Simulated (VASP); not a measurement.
# Neighbours in PdTe, shell by shell

PdTe in the hexagonal space group P6₃/mmc, a = 4.159 Å and c = 5.612 Å. This is the relaxed structure, by PBEsol in VASP.

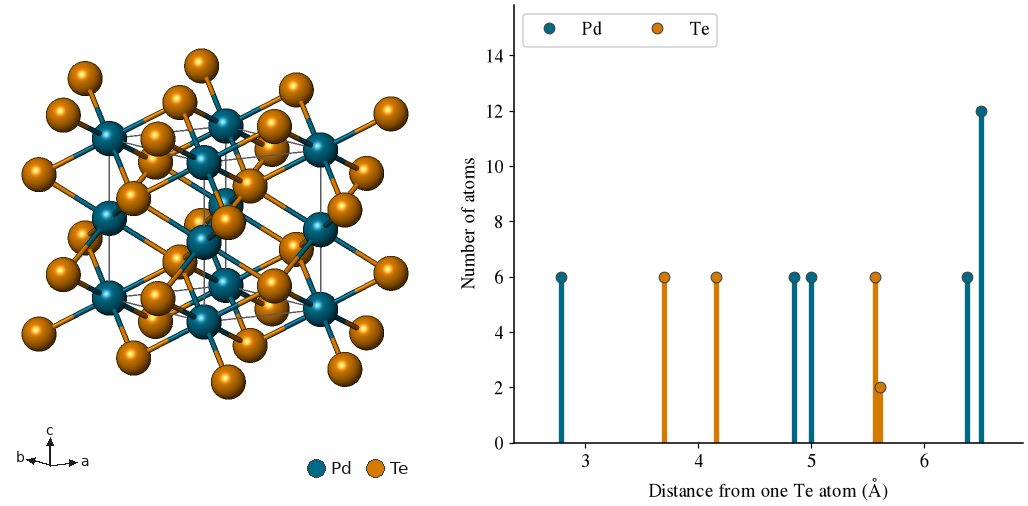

Counting outward from one Te, the atoms come in shells: 6 Pd at 2.78 Å, 6 Te at 3.69 Å, 6 Te at 4.16 Å and 6 Pd at 4.85 Å. A pair distribution function has its peaks at these distances, each broadened by the atoms' motion. The nearest other Te atoms lie 3.69 Å away, 1.33 times as far as the first shell.

```
distance (Å)  element  atoms
       2.781       Pd      6
       3.693       Te      6
       4.159       Te      6
       4.846       Pd      6
       5.003       Pd      6
       5.562       Te      6
       5.612       Te      2
       6.386       Pd      6
       6.506       Pd     12
```

Cost of the run (VASP, cell relaxation, PBEsol, TePd, 4 atoms, k-mesh 14×14×10, cutoff 450 eV): 4.4 min of wall time on 4 MPI ranks of AMD EPYC 7R43 (Zen 3), shared host.
